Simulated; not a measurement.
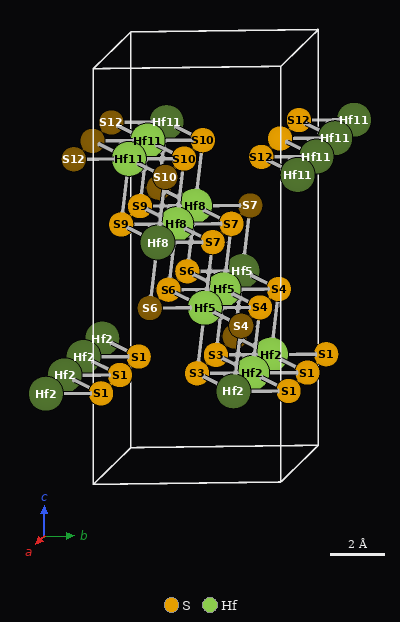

**Figure 1.** The starting structure (ball-and-stick view of the 2 × 1 repeat of the cell, with the vacuum cut short, seen slightly off an axis; neighbours outside the cell are drawn fainter; atoms are numbered from 1 in the order of the input). An atom can appear more than once, as a periodic image. Near neighbours in the periodic cell (some may lie outside the picture): S has 2 Hf at 2.54 Å; Hf has 5 S at 2.54 Å; S has 3 Hf at 2.54 Å; Hf has 6 S at 2.54 Å.

## Geometry relaxation, with input and output: HfS$_{2}$ (part 1 of 3)

HfS$_{2}$ (slab, 12 atoms in the cell), computed with DFT LDA, scalar-relativistic, plane waves, PAW, no spin polarisation.

The structure derives from a Materials Project entry. The input holds or restrains some coordinates. Forces given for the steps count only the free coordinates. It belongs to a series of runs on one base structure; here: clean surface, atoms relaxed. Figures and captions count atoms from 1; the log counts them from 0 in places.

### Output
```
Warning: crystal.symmetry: narrowed to the stabiliser of the k-point mesh — unitary ops 2 → 1; excluded 1 operation that carries a point of the 7×4×1 mesh (shift [0, 0, 0]) off the mesh (the run samples exactly the mesh kpoints.mp_grid names, as under crystal.symmetry.detect: false, and its converged state has the mesh's symmetry, not the crystal's; ε∞, the Born charges and the force constants of a linear response (`dielectric:` by the response, `phonons.method: dfpt`) are averaged over those of the crystal's operations that the state keeps within a tolerance, where `mesh_tensors`, `unaveraged_element` or `gamma_mean_max_change_ev_ang2` stands beside them; a row that `dielectric.field_direction` solves alone is averaged likewise, with nothing beside; a Γ-centred mesh of equal divisions is mapped onto itself by every operation and keeps the whole group, as does a half-shifted one under kpoints.further_shifts: images)
Engine: dft, x86_64-unknown-linux-gnu
Pseudopotentials: kind: paw
Pseudopotential: S, paw, valence charge 6, recommended cutoff 420 eV (normal), S.paw
Pseudopotential: Hf, paw, valence charge 26, recommended cutoff 420 eV (normal), Hf.paw
Functional definition: SPW92
  exchange = slater_x
  correlation = pw_c
Crystal: 12 atoms, lattice volume = 669.183 Å³
Basis set: ecut = 420 eV, 12995 PW (Γ)
Bands: 92, of which v1, the nominal top of the filled ones, is band 76 counted from 1 (75 counted from 0)
Symmetry: 1 space group operations
k-points: 15 of 28 (time reversal used)
Non-local potential: S, projectors of the file, l = 0: 2, l = 1: 2, l = 2: 2
Non-local potential: Hf, projectors of the file, l = 0: 3, l = 1: 2, l = 2: 2, l = 3: 3
PAW form: soft (Blöchl's): semilocal exchange-correlation on the pseudo side does not see the compensation charge
PAW frozen core: S, regenerated for the run's functional, and the local potential with it (the file was generated under x = pbe(κ = 0.804, μ = 0.2195149727645171), c = pbe(β = 0.06672455060314922))
PAW frozen core: Hf, regenerated for the run's functional, and the local potential with it (the file was generated under x = pbe(κ = 0.804, μ = 0.2195149727645171), c = pbe(β = 0.06672455060314922))
PAW one-centre angular grid: S, 110 points (default); XC on 64 Gauss nodes
PAW one-centre angular grid: Hf, 590 points (default); XC on 64 Gauss nodes
Initial density: superposition of atomic densities (neutral atoms: chi_scale 0, normalization atom), corrected by the library's trained network
Initial wavefunctions: pseudopotential atomic-orbital guess
Functional: x = slater, c = lda
SCF iter   1: F=—  HF=-68879.445987 eV  |F-HF|=—  |Δ(HF+E_count)|=         —  Δρ=5.21e-3  dr2=3.85e-1  ethr=1.77e-3  p=0.000 e·Å  D=1.20e-13 V/Å  ΔV_dip=-0.00 eV  dr2_dipole=1.41e-8  V_vac-E_F(+/−)=4.90/4.90 eV  ⟨swp⟩=6.5  Hψ=5182  notcnv=0  defer=17
efield: sawtooth ramp at fractional position 0.9800 (placed from the atoms, in the widest stretch of the axis that holds none; the zero of the levels goes with the place), width 0.0400; the density the first Hamiltonian is built on has a dipole p = 0.000 e·Å; the dipole correction subtracts the counter field D = 1.20e-13 V/Å, which shifts the + side's vacuum level by -0.00 eV against the − side's; the planar-averaged density in the ramp window peaks in size at 8.9e-7 e/Å³
preconditioner: auto → Resta (q_TF=auto, 2.131 Å⁻¹)  ε∞=3.0  [insulator: Δε(μ)=0.861 eV  Ē_g=11.240 eV  σ=0.050 eV  W_gap=1.00  n_scr=106 (ndim 8)  ℏωp=15.7 eV  f_vac=0.560  D(μ)=0.00/eV (n_scr^D=0)  ε∞_Penn≈3.0  vacuum switching on, ρ_ref=9.2e-3 e/Å³]
SCF iter   2: F=—  HF=-68879.382499 eV  |F-HF|=—  |Δ(HF+E_count)|=   6.35e-2  Δρ=2.32e-3  dr2=5.78e-2  ethr=2.53e-4  p=0.000 e·Å  D=1.72e-5 V/Å  ΔV_dip=-0.00 eV  dr2_dipole=3.04e-8  V_vac-E_F(+/−)=4.96/4.96 eV  ⟨swp⟩=3.0  Hψ=2628  notcnv=0  defer=168
SCF iter   3: F=—  HF=-68879.370559 eV  |F-HF|=—  |Δ(HF+E_count)|=   1.19e-2  Δρ=1.25e-3  dr2=7.23e-3  ethr=3.80e-5  p=-0.000 e·Å  D=-3.48e-7 V/Å  ΔV_dip=0.00 eV  dr2_dipole=8.70e-10  V_vac-E_F(+/−)=4.94/4.94 eV  ⟨swp⟩=2.0  Hψ=2102  notcnv=0  defer=168
SCF iter   4: F=—  HF=-68879.370072 eV  |F-HF|=—  |Δ(HF+E_count)|=   4.87e-4  Δρ=3.96e-4  dr2=1.48e-3  ethr=4.75e-6  p=0.000 e·Å  D=5.33e-6 V/Å  ΔV_dip=-0.00 eV  dr2_dipole=8.86e-9  V_vac-E_F(+/−)=4.96/4.97 eV  ⟨swp⟩=2.5  Hψ=2382  notcnv=0  defer=168
SCF iter   5: F=—  HF=-68879.369820 eV  |F-HF|=—  |Δ(HF+E_count)|=   2.51e-4  Δρ=8.30e-5  dr2=1.30e-4  ethr=9.73e-7  p=-0.000 e·Å  D=-6.46e-6 V/Å  ΔV_dip=0.00 eV  dr2_dipole=7.97e-9  V_vac-E_F(+/−)=4.96/4.96 eV  ⟨swp⟩=2.0  Hψ=2094  notcnv=0  defer=168
SCF iter   6: F=-68879.369815 eV  HF=-68879.369812 eV  |F-HF|=2.33e-6  |Δ(HF+E_count)|=   8.02e-6  Δρ=4.89e-5  dr2=1.50e-5  ethr=2.63e-8  p=0.000 e·Å  D=2.59e-6 V/Å  ΔV_dip=-0.00 eV  dr2_dipole=1.69e-9  V_vac-E_F(+/−)=4.97/4.97 eV  ⟨swp⟩=14.3  Hψ=7749  notcnv=0
SCF 1 converged in 6 iterations: F = -68879.369815 eV  dr2 = 1.50e-5
  greatest PAW one-centre occupation: 0.998 electrons in one spin orbital (limit 2), on the Hf atom at site 10 (counted from 0), in its partial waves of l = 3
relax step   1: F+E_penalty+E_count = -68879.36981469 eV  Δ(F+E_penalty+E_count) = +0.000e0 eV  max|allowed force component| = 1.925e0 eV/Å  Δτ_max = 0.0000 Å  (6 SCF iters, dr2 threshold 4.00e-5 eV, accepted)
Initial density: handed on by an earlier stage of this run
Initial wavefunctions: those handed on with the density
iter 1 solved again at ethr=2.13e-4 eV; its pass at ethr=3.10e-3 eV (dr2=3.24e-1 eV) is discarded
SCF iter   1: F=—  HF=-68879.826296 eV  |F-HF|=—  |Δ(HF+E_count)|=         —  Δρ=5.30e-3  dr2=3.29e-1  ethr=2.13e-4  p=0.000 e·Å  D=2.58e-6 V/Å  ΔV_dip=-0.00 eV  dr2_dipole=1.94e-2  V_vac-E_F(+/−)=5.01/5.01 eV  ⟨swp⟩=1.6  Hψ=4621  notcnv=0  defer=148
efield: sawtooth ramp at fractional position 0.9800 (handed on by an earlier solve), width 0.0400; the density the first Hamiltonian is built on has a dipole p = 0.000 e·Å; the dipole correction subtracts the counter field D = 2.58e-6 V/Å, which shifts the + side's vacuum level by -0.00 eV against the − side's; the planar-averaged density in the ramp window peaks in size at 3.4e-8 e/Å³
preconditioner: auto → Resta (q_TF=auto, 2.131 Å⁻¹)  ε∞=2.9  [insulator: Δε(μ)=1.000 eV  Ē_g=11.331 eV  σ=0.050 eV  W_gap=1.00  n_scr=106 (ndim 8)  ℏωp=15.7 eV  f_vac=0.562  D(μ)=0.00/eV (n_scr^D=0)  ε∞_Penn≈2.9  vacuum switching on, ρ_ref=9.3e-3 e/Å³]
SCF iter   2: F=—  HF=-68879.783313 eV  |F-HF|=—  |Δ(HF+E_count)|=   4.30e-2  Δρ=2.73e-3  dr2=7.93e-2  ethr=2.13e-4  p=-0.070 e·Å  D=-1.89e-2 V/Å  ΔV_dip=0.51 eV  dr2_dipole=1.38e-2  V_vac-E_F(+/−)=5.40/4.89 eV  ⟨swp⟩=3.1  Hψ=2241  notcnv=0  defer=150
SCF iter   3: F=—  HF=-68879.774218 eV  |F-HF|=—  |Δ(HF+E_count)|=   9.10e-3  Δρ=1.50e-3  dr2=2.31e-2  ethr=5.22e-5  p=-0.024 e·Å  D=-6.36e-3 V/Å  ΔV_dip=0.17 eV  dr2_dipole=7.13e-3  V_vac-E_F(+/−)=5.21/5.04 eV  ⟨swp⟩=2.3  Hψ=2120  notcnv=0  defer=164
SCF iter   4: F=—  HF=-68879.772560 eV  |F-HF|=—  |Δ(HF+E_count)|=   1.66e-3  Δρ=8.20e-4  dr2=8.59e-3  ethr=1.52e-5  p=-0.055 e·Å  D=-1.48e-2 V/Å  ΔV_dip=0.40 eV  dr2_dipole=4.06e-4  V_vac-E_F(+/−)=5.35/4.95 eV  ⟨swp⟩=2.0  Hψ=1710  notcnv=0  defer=164
SCF iter   5: F=—  HF=-68879.771495 eV  |F-HF|=—  |Δ(HF+E_count)|=   1.06e-3  Δρ=2.50e-4  dr2=5.14e-4  ethr=5.65e-6  p=-0.051 e·Å  D=-1.39e-2 V/Å  ΔV_dip=0.37 eV  dr2_dipole=2.02e-5  V_vac-E_F(+/−)=5.37/5.00 eV  ⟨swp⟩=2.0  Hψ=1896  notcnv=0  defer=166
SCF iter   6: F=-68879.771510 eV  HF=-68879.771520 eV  |F-HF|=9.76e-6  |Δ(HF+E_count)|=   2.46e-5  Δρ=8.21e-5  dr2=8.23e-5  ethr=6.58e-8  p=-0.054 e·Å  D=-1.47e-2 V/Å  ΔV_dip=0.40 eV  dr2_dipole=2.70e-7  V_vac-E_F(+/−)=5.39/4.99 eV  ⟨swp⟩=13.9  Hψ=8202  notcnv=0
SCF 2 converged in 6 iterations: F = -68879.771510 eV  dr2 = 8.23e-5
  greatest PAW one-centre occupation: 0.998 electrons in one spin orbital (limit 2), on the Hf atom at site 1 (counted from 0), in its partial waves of l = 3
relax step   2: F+E_penalty+E_count = -68879.77150981 eV  Δ(F+E_penalty+E_count) = -4.017e-1 eV  max|allowed force component| = 5.609e-1 eV/Å  Δτ_max = 0.1945 Å  (6 SCF iters, dr2 threshold 1.00e-4 eV, accepted)
SCF iter   1: F=—  HF=-68879.914635 eV  |F-HF|=—  |Δ(HF+E_count)|=         —  Δρ=5.62e-3  dr2=2.60e-1  ethr=3.00e-3  p=-0.054 e·Å  D=-1.47e-2 V/Å  ΔV_dip=0.40 eV  dr2_dipole=1.41e-2  V_vac-E_F(+/−)=5.44/5.04 eV  ⟨swp⟩=4.0  Hψ=2713  notcnv=0  defer=164
efield: sawtooth ramp at fractional position 0.9800 (handed on by an earlier solve), width 0.0400; the density the first Hamiltonian is built on has a dipole p = -0.054 e·Å; the dipole correction subtracts the counter field D = -1.47e-2 V/Å, which shifts the + side's vacuum level by +0.40 eV against the − side's; the planar-averaged density in the ramp window peaks in size at 3.2e-8 e/Å³
preconditioner: auto → Resta (q_TF=auto, 2.131 Å⁻¹)  ε∞=2.9  [insulator: Δε(μ)=0.890 eV  Ē_g=11.340 eV  σ=0.050 eV  W_gap=1.00  n_scr=106 (ndim 8)  ℏωp=15.7 eV  f_vac=0.566  D(μ)=0.00/eV (n_scr^D=0)  ε∞_Penn≈2.9  vacuum switching on, ρ_ref=9.3e-3 e/Å³]
SCF iter   2: F=—  HF=-68879.884456 eV  |F-HF|=—  |Δ(HF+E_count)|=   3.02e-2  Δρ=2.59e-3  dr2=8.83e-2  ethr=1.71e-4  p=-0.001 e·Å  D=-2.63e-4 V/Å  ΔV_dip=0.01 eV  dr2_dipole=2.54e-2  V_vac-E_F(+/−)=5.09/5.09 eV  ⟨swp⟩=3.1  Hψ=2454  notcnv=0  defer=147
SCF iter   3: F=—  HF=-68879.876830 eV  |F-HF|=—  |Δ(HF+E_count)|=   7.63e-3  Δρ=1.79e-3  dr2=2.94e-2  ethr=5.81e-5  p=-0.067 e·Å  D=-1.80e-2 V/Å  ΔV_dip=0.49 eV  dr2_dipole=5.25e-3  V_vac-E_F(+/−)=5.49/5.00 eV  ⟨swp⟩=3.3  Hψ=2316  notcnv=0  defer=147
SCF iter   4: F=—  HF=-68879.875284 eV  |F-HF|=—  |Δ(HF+E_count)|=   1.55e-3  Δρ=9.16e-4  dr2=1.10e-2  ethr=1.94e-5  p=-0.052 e·Å  D=-1.42e-2 V/Å  ΔV_dip=0.38 eV  dr2_dipole=5.33e-4  V_vac-E_F(+/−)=5.47/5.09 eV  ⟨swp⟩=1.6  Hψ=1677  notcnv=0  defer=152
SCF iter   5: F=—  HF=-68879.874365 eV  |F-HF|=—  |Δ(HF+E_count)|=   9.19e-4  Δρ=2.42e-4  dr2=4.91e-4  ethr=7.23e-6  p=-0.064 e·Å  D=-1.74e-2 V/Å  ΔV_dip=0.47 eV  dr2_dipole=5.62e-7  V_vac-E_F(+/−)=5.52/5.05 eV  ⟨swp⟩=1.9  Hψ=1573  notcnv=0  defer=152
SCF iter   6: F=—  HF=-68879.874410 eV  |F-HF|=—  |Δ(HF+E_count)|=   4.54e-5  Δρ=8.45e-5  dr2=6.88e-5  ethr=3.23e-7  p=-0.066 e·Å  D=-1.79e-2 V/Å  ΔV_dip=0.48 eV  dr2_dipole=1.60e-6  V_vac-E_F(+/−)=5.54/5.05 eV  ⟨swp⟩=2.0  Hψ=2195  notcnv=0  defer=152
SCF iter   7: F=-68879.874429 eV  HF=-68879.874431 eV  |F-HF|=1.94e-6  |Δ(HF+E_count)|=   2.06e-5  Δρ=3.25e-5  dr2=1.15e-5  ethr=1.29e-8  p=-0.068 e·Å  D=-1.83e-2 V/Å  ΔV_dip=0.49 eV  dr2_dipole=2.90e-7  V_vac-E_F(+/−)=5.54/5.05 eV  ⟨swp⟩=15.9  Hψ=7533  notcnv=0
SCF 3 converged in 7 iterations: F = -68879.874429 eV  dr2 = 1.15e-5
relax step   3: F+E_penalty+E_count = -68879.87442906 eV  Δ(F+E_penalty+E_count) = -1.029e-1 eV  max|allowed force component| = 2.101e-1 eV/Å  Δτ_max = 0.1921 Å  (7 SCF iters, dr2 threshold 1.97e-5 eV, accepted)
SCF iter   1: F=—  HF=-68879.890441 eV  |F-HF|=—  |Δ(HF+E_count)|=         —  Δρ=2.07e-3  dr2=2.80e-2  ethr=2.53e-4  p=-0.068 e·Å  D=-1.83e-2 V/Å  ΔV_dip=0.49 eV  dr2_dipole=3.14e-4  V_vac-E_F(+/−)=5.55/5.06 eV  ⟨swp⟩=3.3  Hψ=2495  notcnv=0  defer=159
efield: sawtooth ramp at fractional position 0.9800 (handed on by an earlier solve), width 0.0400; the density the first Hamiltonian is built on has a dipole p = -0.068 e·Å; the dipole correction subtracts the counter field D = -1.83e-2 V/Å, which shifts the + side's vacuum level by +0.49 eV against the − side's; the planar-averaged density in the ramp window peaks in size at 3.9e-8 e/Å³
preconditioner: auto → Resta (q_TF=auto, 2.131 Å⁻¹)  ε∞=2.9  [insulator: Δε(μ)=0.900 eV  Ē_g=11.332 eV  σ=0.050 eV  W_gap=1.00  n_scr=106 (ndim 8)  ℏωp=15.7 eV  f_vac=0.565  D(μ)=0.00/eV (n_scr^D=0)  ε∞_Penn≈2.9  vacuum switching on, ρ_ref=9.3e-3 e/Å³]
SCF iter   2: F=—  HF=-68879.884830 eV  |F-HF|=—  |Δ(HF+E_count)|=   5.61e-3  Δρ=9.56e-4  dr2=6.57e-3  ethr=1.84e-5  p=-0.060 e·Å  D=-1.63e-2 V/Å  ΔV_dip=0.44 eV  dr2_dipole=1.01e-3  V_vac-E_F(+/−)=5.51/5.07 eV  ⟨swp⟩=2.1  Hψ=2048  notcnv=0  defer=151
SCF iter   3: F=—  HF=-68879.884074 eV  |F-HF|=—  |Δ(HF+E_count)|=   7.56e-4  Δρ=5.35e-4  dr2=3.71e-3  ethr=4.32e-6  p=-0.077 e·Å  D=-2.08e-2 V/Å  ΔV_dip=0.56 eV  dr2_dipole=8.90e-4  V_vac-E_F(+/−)=5.61/5.05 eV  ⟨swp⟩=2.0  Hψ=2144  notcnv=0  defer=151
SCF iter   4: F=—  HF=-68879.884011 eV  |F-HF|=—  |Δ(HF+E_count)|=   6.27e-5  Δρ=1.75e-4  dr2=5.72e-4  ethr=2.44e-6  p=-0.068 e·Å  D=-1.83e-2 V/Å  ΔV_dip=0.49 eV  dr2_dipole=2.43e-4  V_vac-E_F(+/−)=5.56/5.07 eV  ⟨swp⟩=2.0  Hψ=1621  notcnv=0  defer=151
SCF iter   5: F=—  HF=-68879.883945 eV  |F-HF|=—  |Δ(HF+E_count)|=   6.65e-5  Δρ=5.69e-5  dr2=4.04e-5  ethr=3.76e-7  p=-0.072 e·Å  D=-1.96e-2 V/Å  ΔV_dip=0.53 eV  dr2_dipole=4.66e-7  V_vac-E_F(+/−)=5.58/5.06 eV  ⟨swp⟩=2.0  Hψ=1653  notcnv=0  defer=151
SCF iter   6: F=—  HF=-68879.883944 eV  |F-HF|=—  |Δ(HF+E_count)|=   7.68e-7  Δρ=2.65e-5  dr2=5.90e-6  ethr=2.66e-8  p=-0.072 e·Å  D=-1.96e-2 V/Å  ΔV_dip=0.53 eV  dr2_dipole=3.02e-7  V_vac-E_F(+/−)=5.59/5.06 eV  ⟨swp⟩=2.0  Hψ=2174  notcnv=0  defer=151
SCF iter   7: F=-68879.883944 eV  HF=-68879.883945 eV  |F-HF|=2.84e-7  |Δ(HF+E_count)|=   6.07e-7  Δρ=1.07e-5  dr2=1.22e-6  ethr=2.47e-9  p=-0.073 e·Å  D=-1.96e-2 V/Å  ΔV_dip=0.53 eV  dr2_dipole=2.11e-8  V_vac-E_F(+/−)=5.59/5.06 eV  ⟨swp⟩=14.7  Hψ=6832  notcnv=0
SCF 4 converged in 7 iterations: F = -68879.883944 eV  dr2 = 1.22e-6
relax step   4: F+E_penalty+E_count = -68879.88394429 eV  Δ(F+E_penalty+E_count) = -9.515e-3 eV  max|allowed force component| = 1.228e-1 eV/Å  Δτ_max = 0.0705 Å  (7 SCF iters, dr2 threshold 3.75e-6 eV, accepted)
```

Cost: the LDA relaxation behind this (12 atoms in its input) took 7.5 min on one thread of Intel Xeon 6975P-C (Granite Rapids). Launch command: `dft run input.yaml --threads 1 --pin off --max-ram 2211MiB --backend cpu --events-out ev --progress --plain --runs-dir out`. The host was shared with other jobs. The program was a development build.
